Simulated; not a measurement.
# CH3AlO2S: single points with varied inputs

Aim: run CH3AlO2S under a spread of inputs, and see what each costs and gives.

Method: the settings change from run to run; program: unnamed code, Gaussian basis.

## 1. The relaxed structure

An earlier PBE0-D4 in a triple-zeta def2 set relaxation fixed the geometry.

8 atoms, charge 0, spin multiplicity 1.

Atoms are counted from 1 here; the program's logs count them from 0.

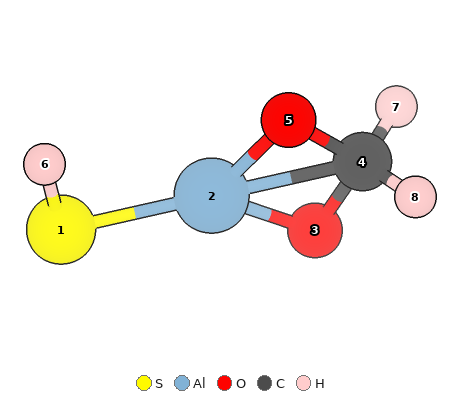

The geometry (sulfur yellow, aluminium light blue, oxygen red, carbon dark grey, hydrogen pink); atoms are numbered from 1 in the order of the file.

## 2. CAM-B3LYP/6-31G*

Options: unrestricted orbitals, atoms shaken by 0.15 Å, D3(BJ) dispersion.

The input, in.yaml:

```yaml
crystal:
  periodic: [false, false, false]
  atoms:
    - {symbol: S, position_ang: [1.302628, -2.067944, 1.467369]}
    - {symbol: Al, position_ang: [0.249085, -0.486044, 0.315571]}
    - {symbol: O, position_ang: [-0.246313, -0.194588, -1.343193]}
    - {symbol: C, position_ang: [-0.568260, 1.251961, -0.985306]}
    - {symbol: O, position_ang: [-0.381102, 0.513730, 0.491790]}
    - {symbol: H, position_ang: [1.289071, -1.212577, 2.445498]}
    - {symbol: H, position_ang: [-1.619546, 0.501284, -1.279454]}
    - {symbol: H, position_ang: [-0.230943, 2.102812, -1.171836]}
basis:
  gaussian: {orbitals: "6-31G*"}
magnetization: {spin_polarized: true, initial_magnetization: 0}
hamiltonian: {xc: {name: CAM-B3LYP}, dispersion: d3bj}
output: {forces: true}
```

Run with:

```
> dft run in.yaml --threads 2 --pin off --events-out ev --progress --plain --max-ram 4352MiB
```

Log:

```text
Functional definition: CAM-B3LYP
  name "CAM-B3LYP"
  cite "Yanai, Tew & Handy, Chem. Phys. Lett. 393, 51 (2004) doi:10.1016/j.cplett.2004.06.011"
  cite "Iikura, Tsuneda, Yanai & Hirao, J. Chem. Phys. 115, 3540 (2001) doi:10.1063/1.1383587"
  cite "Becke, Phys. Rev. A 38, 3098 (1988) doi:10.1103/PhysRevA.38.3098"
  cite "Lee, Yang & Parr, Phys. Rev. B 37, 785 (1988) doi:10.1103/PhysRevB.37.785"
  cite "Vosko, Wilk & Nusair, Can. J. Phys. 58, 1200 (1980) doi:10.1139/p80-159"
  parameter alpha = 0.19
  parameter beta = 0.46
  parameter omega = 0.33/bohr
  parameter ac = 0.81
  # Exact exchange under (alpha + beta erf(omega r))/r, Becke's under what is left of 1/r.
  exchange = (1 - alpha - beta)*b88_x + beta*b88_x_sr(omega) + alpha*exact_x + beta*exact_x_lr(omega)
  correlation = (1 - ac)*vwn5_c + ac*lyp_c
830 factors; integrals over basis functions are off by at most 6.5e-4 eV
261 factors; integrals over basis functions are off by at most 4.9e-6 eV
mean field evaluation 1: about -22584.4133 eV, gradient 5.9e1 eV
mean field evaluation 2: about -22562.1899 eV, gradient 9.6e1 eV
mean field evaluation 4: about -22596.3196 eV, gradient 3.6e0 eV
mean field evaluation 8: about -22596.5866 eV, gradient 2.6e-1 eV
mean field evaluation 16: about -22596.5872 eV, gradient 3.3e-4 eV
mean field -22596.58721976 eV, -830.4092638093 hartree, gradient 8.1e-5 eV, S^2 0.000000; 0 other end points of the search recorded, 0 dependent functions left out
the calculation of the forces begins
reference -22596.58734143 eV, -830.4092682806 hartree; 27, 27 occupied and 62, 62 virtual orbitals, 830 factors
Total energy: -22596.72555447 eV, -830.4143475160 hartree
Atom 0 at     1.302628    -2.067944     1.467369 Å, force    -0.337606    -0.356979    -1.550045 eV/Å
Atom 1 at     0.249085    -0.486044     0.315571 Å, force    31.204314   -50.885130    -9.375204 eV/Å
Atom 2 at    -0.246313    -0.194588    -1.343193 Å, force     3.697449    -0.647689    -5.504667 eV/Å
Atom 3 at    -0.568260     1.251961    -0.985306 Å, force    -8.906516   -16.967130     4.143884 eV/Å
Atom 4 at    -0.381102     0.513730     0.491790 Å, force   -31.475554    55.750223    11.722527 eV/Å
Atom 5 at     1.289071    -1.212577     2.445498 Å, force     0.073207     0.822933     1.332644 eV/Å
Atom 6 at    -1.619546     0.501284    -1.279454 Å, force     1.576013     4.810798     0.803312 eV/Å
Atom 7 at    -0.230943     2.102812    -1.171836 Å, force     4.168693     7.472974    -1.572452 eV/Å
Dipole moment:    -0.037652     0.493655    -0.009917 e Å
```

Run time: 4.6 s. Hardware: 2 threads of Arm Neoverse V1, shared host; peak memory 0.27 GiB.

Largest force 65.086 eV/Å, dipole 2.38 D, ⟨S²⟩ 0.000.

## 3. wPBEh/x2c-TZVPPall

Options: unrestricted orbitals, the search for lower states set to light.

The input, in.yaml:

```yaml
crystal:
  periodic: [false, false, false]
  atoms:
    - {symbol: S, position_ang: [1.470583, -2.004588, 1.525566]}
    - {symbol: Al, position_ang: [0.418869, -0.587387, 0.286783]}
    - {symbol: O, position_ang: [0.071776, -0.334773, -1.377206]}
    - {symbol: C, position_ang: [-0.635773, 0.832112, -0.956021]}
    - {symbol: O, position_ang: [-0.496020, 0.857890, 0.465742]}
    - {symbol: H, position_ang: [1.141911, -1.303356, 2.627895]}
    - {symbol: H, position_ang: [-1.693416, 0.754433, -1.231343]}
    - {symbol: H, position_ang: [-0.185929, 1.728470, -1.397214]}
basis:
  gaussian: {orbitals: x2c-TZVPPall}
magnetization: {spin_polarized: true, initial_magnetization: 0}
hamiltonian: {xc: {name: wPBEh}}
scf: {lower_state_search: light}
output: {forces: true}
```

Same command.

Log:

```text
Functional definition: wPBEh
  name "wPBEh"
  cite "Heyd, Scuseria & Ernzerhof, J. Chem. Phys. 118, 8207 (2003) doi:10.1063/1.1564060"
  cite "Krukau, Vydrov, Izmaylov & Scuseria, J. Chem. Phys. 125, 224106 (2006) doi:10.1063/1.2404663"
  cite "Heyd & Scuseria, J. Chem. Phys. 120, 7274 (2004) doi:10.1063/1.1668634"
  cite "Ernzerhof & Perdew, J. Chem. Phys. 109, 3313 (1998) doi:10.1063/1.476928"
  cite "Perdew, Burke & Ernzerhof, Phys. Rev. Lett. 77, 3865 (1996) doi:10.1103/PhysRevLett.77.3865"
  parent pbe
  parameter a = 0.25
  parameter omega = 0.11/bohr
  exchange = wpbe_x - a*pbe_x_sr(omega) + a*exact_x_sr(omega)
  correlation = pbe_c
1252 factors; their error is unknown
99 factors; integrals over basis functions are off by at most 8.5e-7 eV
mean field evaluation 1: about -22643.4114 eV, gradient 4.8e1 eV
mean field evaluation 2: about -22620.2319 eV, gradient 9.0e1 eV
mean field evaluation 4: about -22651.5202 eV, gradient 4.0e0 eV
mean field evaluation 8: about -22651.5878 eV, gradient 1.9e-1 eV
mean field evaluation 16: about -22651.6358 eV, gradient 2.3e-4 eV
mean field -22651.63577973 eV, -832.4322610748 hartree, gradient 6.0e-5 eV, S^2 0.000000; 0 other end points of the search recorded, 0 dependent functions left out
the calculation of the forces begins
reference -22651.63582130 eV, -832.4322626025 hartree; 27, 27 occupied and 192, 192 virtual orbitals, 1252 factors
Total energy: -22651.63582130 eV, -832.4322626025 hartree
Relativity: scalar
Atom 0 at     1.470583    -2.004588     1.525566 Å, force     0.005553    -0.004183     0.018181 eV/Å
Atom 1 at     0.418869    -0.587387     0.286783 Å, force     0.004954    -0.008163     0.019000 eV/Å
Atom 2 at     0.071776    -0.334773    -1.377206 Å, force     0.005136    -0.005916    -0.002366 eV/Å
Atom 3 at    -0.635773     0.832112    -0.956021 Å, force    -0.043708     0.058216    -0.045746 eV/Å
Atom 4 at    -0.496020     0.857890     0.465742 Å, force     0.001320     0.000463    -0.000519 eV/Å
Atom 5 at     1.141911    -1.303356     2.627895 Å, force     0.002490    -0.007048    -0.015918 eV/Å
Atom 6 at    -1.693416     0.754433    -1.231343 Å, force     0.039899     0.001394     0.010686 eV/Å
Atom 7 at    -0.185929     1.728470    -1.397214 Å, force    -0.015645    -0.034763     0.016681 eV/Å
Dipole moment:     0.094008    -0.097207     0.275050 e Å
```

It took 12 s on 2 threads of Arm Neoverse V1, shared host; peak memory 0.75 GiB.

Largest force 0.086 eV/Å, dipole 1.47 D, ⟨S²⟩ 0.000.

## 4. RPA/def2-mTZVP

Options: density fitting with cc-pVTZ-jkfit.

in.yaml: that of step 3 with these lines changed.

```diff
@@ -12,6 +12,4 @@
 basis:
-  gaussian: {orbitals: x2c-TZVPPall}
-magnetization: {spin_polarized: true, initial_magnetization: 0}
-hamiltonian: {xc: {name: wPBEh}}
-scf: {lower_state_search: light}
-output: {forces: true}
+  gaussian: {orbitals: def2-mTZVP, fitting: {mean_field: cc-pVTZ-jkfit}}
+hamiltonian: {xc: {name: HF}}
+correlation: {method: rpa}
```

Launched as before.

Log:

```text
Functional definition: HF
  name "HF"
  cite "Fock, Z. Phys. 61, 126 (1930) doi:10.1007/BF01340294"
  parent pbe
  exchange = exact_x
  correlation = 0
569 factors; integrals over basis functions are off by at most 2.1e-1 eV
mean field evaluation 1: about -22552.8670 eV, gradient 4.7e1 eV
mean field evaluation 2: about -22555.8121 eV, gradient 3.1e1 eV
mean field evaluation 4: about -22557.3588 eV, gradient 7.3e-1 eV
mean field -22557.36129655 eV, -828.9677377197 hartree, gradient 2.1e-6 eV, S^2 0.000000; 0 other end points of the search recorded, 0 dependent functions left out
13 core orbitals not correlated: weight in the atoms' cores, before any rotation towards them, 1.000 or more for the frozen orbitals, at most 0.000 for the correlated occupied ones
reference -22557.36129655 eV, -828.9677377197 hartree; 14, 14 occupied and 93, 93 virtual orbitals, 569 factors
Total energy: -22578.50500074 eV, -829.7447545167 hartree
```

It took 0.9 s on 2 threads of Arm Neoverse V1, shared host.

## 5. BLYP/def2-TZVPD

in.yaml: that of step 4 with these lines changed.

```diff
@@ -12,4 +12,4 @@
 basis:
-  gaussian: {orbitals: def2-mTZVP, fitting: {mean_field: cc-pVTZ-jkfit}}
-hamiltonian: {xc: {name: HF}}
-correlation: {method: rpa}
+  gaussian: {orbitals: def2-TZVPD}
+hamiltonian: {xc: {name: BLYP}}
+output: {forces: true}
```

The command is unchanged.

Log:

```text
Functional definition: BLYP
  name "BLYP"
  cite "Becke, Phys. Rev. A 38, 3098 (1988) doi:10.1103/PhysRevA.38.3098"
  cite "Lee, Yang & Parr, Phys. Rev. B 37, 785 (1988) doi:10.1103/PhysRevB.37.785"
  parameter beta = 0.0042
  parameter a = 0.04918
  parameter b = 0.132
  parameter c = 0.2533
  parameter d = 0.349
  exchange = b88_x(beta = beta)
  correlation = lyp_c(a = a, b = b, c = c, d = d)
1252 factors; their error is unknown
mean field evaluation 1: about -22603.8468 eV, gradient 8.4e1 eV
mean field evaluation 2: about -22433.6451 eV, gradient 2.6e2 eV
mean field evaluation 4: about -22615.0355 eV, gradient 2.8e1 eV
mean field evaluation 8: about -22616.9303 eV, gradient 4.2e-1 eV
mean field evaluation 16: about -22616.9099 eV, gradient 5.4e-3 eV
mean field -22616.90990089 eV, -831.1561085657 hartree, gradient 3.2e-5 eV, S^2 0.000000; 0 other end points of the search recorded, 0 dependent functions left out
the calculation of the forces begins
reference -22616.91029663 eV, -831.1561231089 hartree; 27, 27 occupied and 206, 206 virtual orbitals, 1252 factors
Total energy: -22616.91029663 eV, -831.1561231089 hartree
Atom 0 at     1.470583    -2.004588     1.525566 Å, force     0.257460    -0.394255     0.023667 eV/Å
Atom 1 at     0.418869    -0.587387     0.286783 Å, force     0.317917    -0.429377     0.382982 eV/Å
Atom 2 at     0.071776    -0.334773    -1.377206 Å, force     0.316596    -0.634392    -0.858771 eV/Å
Atom 3 at    -0.635773     0.832112    -0.956021 Å, force    -0.466788     0.629030    -0.540009 eV/Å
Atom 4 at    -0.496020     0.857890     0.465742 Å, force    -0.242116     0.534057     0.924013 eV/Å
Atom 5 at     1.141911    -1.303356     2.627895 Å, force    -0.047439     0.113285     0.230862 eV/Å
Atom 6 at    -1.693416     0.754433    -1.231343 Å, force    -0.207346     0.000792    -0.065944 eV/Å
Atom 7 at    -0.185929     1.728470    -1.397214 Å, force     0.071715     0.180860    -0.096801 eV/Å
Dipole moment:     0.091490    -0.097489     0.251377 e Å
```

It took 6 s on 2 threads of Arm Neoverse V1, shared host; peak memory 0.31 GiB.

Largest force 1.114 eV/Å, dipole 1.37 D.

## 6. wB97X-V/def2-TZVPP

This run has multiplicity 3, restricted open-shell orbitals, coordinates scaled by 1.12, a grid of angular degree 23, the search for lower states set to light.

The input, in.yaml:

```yaml
crystal:
  periodic: [false, false, false]
  atoms:
    - {symbol: S, position_ang: [1.647053, -2.245139, 1.708634]}
    - {symbol: Al, position_ang: [0.469133, -0.657873, 0.321197]}
    - {symbol: O, position_ang: [0.080389, -0.374945, -1.542471]}
    - {symbol: C, position_ang: [-0.712066, 0.931965, -1.070744]}
    - {symbol: O, position_ang: [-0.555542, 0.960836, 0.521630]}
    - {symbol: H, position_ang: [1.278940, -1.459759, 2.943242]}
    - {symbol: H, position_ang: [-1.896626, 0.844965, -1.379105]}
    - {symbol: H, position_ang: [-0.208241, 1.935886, -1.564880]}
basis:
  gaussian: {orbitals: def2-TZVPP, final_grid: {core_spheres: 8, valence_spheres: 7, degree: 23}}
magnetization: {spin_polarized: false, initial_magnetization: 2}
hamiltonian: {xc: {name: wB97X-V}}
scf: {lower_state_search: light}
```

The command is unchanged.

Log:

```text
Functional definition: wB97X-V
  name "wB97X-V"
  cite "Mardirossian & Head-Gordon, Phys. Chem. Chem. Phys. 16, 9904 (2014) doi:10.1039/C3CP54374A"
  cite "Becke, J. Chem. Phys. 107, 8554 (1997) doi:10.1063/1.475007"
  cite "Vydrov & Van Voorhis, J. Chem. Phys. 133, 244103 (2010) doi:10.1063/1.3521275"
  parameter omega = 0.3/bohr
  parameter cx = 0.167
  parameter cx1 = 0.603
  parameter cx2 = 1.194
  parameter css0 = 0.556
  parameter css1 = -0.257
  parameter cos0 = 1.219
  parameter cos1 = -1.850
  parameter b = 6.0
  parameter c = 0.01
  exchange = spin_sum(e_x_unif_sr(omega)*poly(b97_u_x, 1 - cx, cx1, cx2)) + cx*exact_x_sr(omega) + exact_x_lr(omega)
  correlation = spin_sum(e_c_pw_same_spin*poly(b97_u_same, css0, css1))
      + integral(e_c_pw_opposite_spin*poly(b97_u_opposite, cos0, cos1)) + vv10(b, c)
1238 factors; their error is unknown
264 factors; integrals over basis functions are off by at most 1.6e-5 eV
mean field evaluation 1: about -22596.5552 eV, gradient 6.8e1 eV
mean field evaluation 2: about -22552.3225 eV, gradient 1.4e2 eV
mean field evaluation 4: about -22602.1523 eV, gradient 3.0e1 eV
mean field evaluation 8: about -22606.0943 eV, gradient 5.9e0 eV
mean field evaluation 16: about -22606.2603 eV, gradient 4.4e-1 eV
mean field evaluation 32: about -22488.2710 eV, gradient 1.6e2 eV
mean field evaluation 64: about -22593.7272 eV, gradient 2.5e1 eV
mean field -22606.26063118 eV, -830.7647551219 hartree, gradient 1.3e-5 eV, S^2 2.000000; 8 other end points of the search recorded, 0 dependent functions left out
reference -22606.26063048 eV, -830.7647550964 hartree; 28, 26 occupied and 191, 193 virtual orbitals, 1238 factors
Total energy: -22606.26063048 eV, -830.7647550964 hartree
```

Wall time 76 s (2 threads of Arm Neoverse V1, shared host); peak memory 1.1 GiB.

(Continued in part 2 of 2.)
